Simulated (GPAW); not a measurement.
# A GW run on CsGeBr3 (Pm-3m) in GPAW, with inputs changed

What do changed inputs do to GW on CsGeBr3 (Pm-3m)?

Method: LDA and many-body steps on it, plane waves, in GPAW 26.7.0.

## 1. Starting point

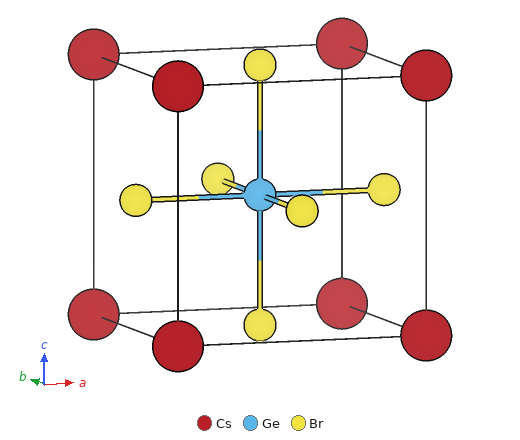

The starting structure, seen slightly off an axis (caesium red, germanium blue, bromine yellow). Some periodic images of atoms are drawn too.

Coordinates:

```cif
data_structure
_symmetry_space_group_name_H-M 'P 1'
_symmetry_Int_Tables_number 1
_cell_length_a 5.5333
_cell_length_b 5.5333
_cell_length_c 5.5333
_cell_angle_alpha 90.000
_cell_angle_beta 90.000
_cell_angle_gamma 90.000
_cell_volume 169.42
loop_
_atom_site_label
_atom_site_type_symbol
_atom_site_fract_x
_atom_site_fract_y
_atom_site_fract_z
_atom_site_occupancy
Cs1 Cs 0.00000 0.00000 0.00000 1
Ge2 Ge 0.50000 0.50000 0.50000 1
Br3 Br 0.50000 0.50000 0.00000 1
Br4 Br 0.50000 0.00000 0.50000 1
Br5 Br 0.00000 0.50000 0.50000 1
```

The cell and positions are those that the Materials Project relaxed with its own functionals (PBE, PBE+U or r2SCAN), kept fixed. Spin-orbit coupling is left out unless a step names it.

## 2. Base

This step: GPAW 26.7.0; G0W0 on LDA, plane waves, PAW.

G0W0 replaces the xc potential by the self-energy, built once from these orbitals. Only a window of levels is corrected, while the sums run over the empty bands that the input names.

The input, run.py:

```python
import json
import numpy as np
from gpaw.mpi import world
from gpaw.response.g0w0 import G0W0

gw = G0W0('full.gpw',
    filename='gw',
    kpts=[0, 3],
    bands=(15, 19),
    ecut=39,
    nbands=93,
    integrate_gamma='WS',
    ppa=True)
gw.calculate()
res = {mode: {k: v for k, v in r.items() if k != 'sigma_eskwn'}
       for mode, r in gw.all_results.items()}

if world.rank == 0:
    with open('result.json', 'w') as f:
        json.dump(res, f, default=lambda x: x.tolist())
```

On the command line:

```sh
mpirun -n 4 gpaw python run.py
```

Numbers of over 12 decimals in the logs are rounded to 6 here.

Log:

```text
Using integrator: PointIntegrator
FrequencyGridDescriptor(from 0.000+0.000j to 0.000+27.211j eV, 2 points)
Nonperiodic BCs:  [False False False]
Using integrator: PointIntegrator
FrequencyGridDescriptor(from 0.000+0.000j to 0.000+27.211j eV, 2 points)
Nonperiodic BCs:  [False False False]
  ___  _ _ _
 |   || | | |
 | | || | | |
 |__ ||_____|
 |___|

BZ k-points: Symmetries present (total): 48

  [... matrices ...]
8 k-points: 2 x 2 x 2 Monkhorst-Pack grid + [1/4,1/4,1/4]
4 k-points in the irreducible part of the Brillouin zone
       k-points in crystal coordinates                weights
   0:     0.00000000    0.00000000    0.00000000          1/8
   1:     0.50000000    0.00000000    0.00000000          3/8
   2:     0.50000000    0.50000000    0.00000000          3/8
   3:     0.50000000    0.50000000    0.50000000          1/8

Distributing spins, k-points and bands (1 x 2 x 4) over 4 processes
Number of blocks: 1

Quasi particle states:
k-points (IBZ indices): [0, 3]
Band range: (15, 19)
  [... matrices ...]
Computational parameters:
Plane wave cut-off: 39 eV
Number of bands: 93
Coulomb cutoff: None
Broadening: 0.1 eV

fxc modes: GW
Kernel: RPA
Using Godby-Needs plasmon-pole approximation:
  Fitting energy: i*E0, E0 = 1.000 Hartree
Summing all q:

Calculating screened Coulomb potential
No Coulomb truncation
FrequencyGridDescriptor(from 0.000+0.000j to 0.000+27.211j eV, 2 points)
Removing empty qpoint cache files...

Calculating chi0 body with:
    Ground state adapter containing:
    Number of spins: 1
    Number of kpoints: 8
    Number of irreducible kpoints: 4
    Number of completely occupied states: 17
    Number of partially occupied states: 17
    Occupied states memory: 5.6943359375 M / cpu

    Linear response parametrization:
    q_c: [0.0, 0.0, 0.0]
    Number of frequency points: 2
    Planewave cutoff: 39.0
    Number of bands: 93
    Number of planewaves: 81
    Broadening (eta): 1e-06
    comm.size: 4
    kncomm.size: 4
    blockcomm.size: 1

    Memory estimate of potentially large arrays:
        chi0_wGG: 0.200226 M / cpu
Integrating chi0 body.

Symmetries of q_c:
    Direct symmetries (Uq -> q): 48
    Indirect symmetries (TUq -> q): 0
In total 48 allowed symmetries.

  [... matrices ...]
4 groups of equivalent kpoints. 50.0% reduction.

Integral kind: response function
Integrating chi0 head and wings.

Symmetries of q_c:
    Direct symmetries (Uq -> q): 48
    Indirect symmetries (TUq -> q): 0
In total 48 allowed symmetries.

  [... matrices ...]
4 groups of equivalent kpoints. 50.0% reduction.

Integral kind: response function wings

Calculating chi0 body with:
    Ground state adapter containing:
    Number of spins: 1
    Number of kpoints: 8
    Number of irreducible kpoints: 4
    Number of completely occupied states: 17
    Number of partially occupied states: 17
    Occupied states memory: 5.6943359375 M / cpu

    Linear response parametrization:
[... the further q-points ...]

Results:
f:      Occupation numbers
eps:     KS-eigenvalues [eV]
vxc:     KS vxc [eV]
exx:     Exact exchange [eV]
sigma:   Self-energies [eV]
dsigma:  Self-energy derivatives
Z:       Renormalization factors
qp:      QP-energies [eV]

k-point 0 (0): (0.000, 0.000, 0.000)                GW
band       f     eps     vxc     exx   sigma  dsigma       Z      qp
                                                                   GW
  15   1.000   1.024 -16.104 -19.545   3.245  -0.276   0.784   0.871
  16   1.000   1.024 -16.104 -19.545   3.245  -0.276   0.784   0.870
  17   0.000   6.057  -8.882  -4.475  -3.557  -0.200   0.833   6.765
  18   0.000   6.842  -8.030  -3.751  -3.439  -0.197   0.835   7.544

k-point 1 (3): (0.500, 0.500, 0.500)                GW
band       f     eps     vxc     exx   sigma  dsigma       Z      qp
                                                                   GW
  15   1.000   1.439 -16.378 -19.859   3.278  -0.273   0.786   1.280
  16   1.000   3.221 -17.578 -19.106   2.169  -0.259   0.794   3.730
  17   0.000   3.739 -12.800  -8.176  -3.222  -0.254   0.797   4.856
  18   0.000   3.739 -12.800  -8.176  -3.223  -0.254   0.797   4.855
```

Wall time 7.7 s (4 MPI ranks of Arm Neoverse V2, shared host); peak memory 1.4 GiB.

Numbers from this step:

```
G0W0 gap on the points computed              : 1.126 eV
least direct G0W0 gap on the computed points : 1.126 eV
Z at the valence top                         : 0.7943
Z at the conduction bottom                   : 0.7972
starting gap on the mesh                     : 0.5184 eV
k of the valence top                         : 0.5, 0.5, 0.5
k of the conduction bottom                   : 0.5, 0.5, 0.5
```

The gap on the mesh goes from 0.52 eV to 1.13 eV, a correction of +0.61 eV.

## 3. Bands and relbands together

Edit run.py of step 2 so:

```diff
@@ -9,6 +9,7 @@
     bands=(15, 19),
-    ecut=39,
-    nbands=93,
+    ecut=52,
+    nbands=144,
     integrate_gamma='WS',
-    ppa=True)
+    ppa=True,
+    relbands=(-1, 1))
 gw.calculate()
```

On the command line:

```sh
mpirun -n 4 gpaw python run.py
```

Log:

```text
Using integrator: PointIntegrator
FrequencyGridDescriptor(from 0.000+0.000j to 0.000+27.211j eV, 2 points)
Nonperiodic BCs:  [False False False]
Using integrator: PointIntegrator
FrequencyGridDescriptor(from 0.000+0.000j to 0.000+27.211j eV, 2 points)
Nonperiodic BCs:  [False False False]

--- the script ended with ---
ValueError: Use bands or relbands!
```

The job ended after 12 s (4 MPI ranks; peak memory 0.59 GiB).

The run stopped with an error after 12 s.

The program's words: ValueError: Use bands or relbands!

The fault put into this input: bands and relbands together.

## 4. The runs together

Times are wall times on 4 MPI ranks of Arm Neoverse V2, shared host, good to a factor of about two.

| run | mesh | bands | screening cutoff (eV) | DFT gap (eV) | gap on the mesh (eV) | direct (eV) | time |
| --- | --- | --- | --- | --- | --- | --- | --- |
| base | 2×2×2 | 93 | 39 | 0.518 | 1.126 | 1.126 | 7.7 s |

## 5. Outcome

* base: 1.126 eV
* known limits: not at the basis limit; no spin-orbit coupling; coarse k mesh

In words: Bands and cutoff are finite, so the gap is not at the basis limit. The miss can reach some tenths of an eV and take either sign; the mesh is an error of its own. These stock PAW sets were not made for GW; the filled d or f shell of Br and Ge lies in the frozen core, which bears on start and correction. In the G0W0 run levels were corrected at 2 k points alone, so a gap called «on the mesh» is the least over those, and an edge elsewhere would be missed. The 2×2×2 mesh is coarse for this cell, which bears on the long-range parts of exchange and screening. Mesh or cutoff lie under what a gap needs, so these runs test behaviour and cost; their gaps are not to be quoted. This is the ideal cubic cell; many perovskites, halides above all, are cubic only on average, and local tilts or off-centring can widen the gap. The many-body steps are scalar-relativistic: spin-orbit coupling is not in them.

[Paths, hosts, dates, memory and timing lines, banners, echoed tables and standing remarks are left out of the program output.]

[Logs are printed without paths, hosts, clocks, repeated set-up lines and the standing remarks that a program may print on its own settings, such as how far it seeks lower states.]

[Runs of the session that timed out or met a known fault of the program may be left out.]

[Hosts, paths, dates, database ids (printed as entryN), source tags and the programs' standing remarks are cut or masked in the printed files.]
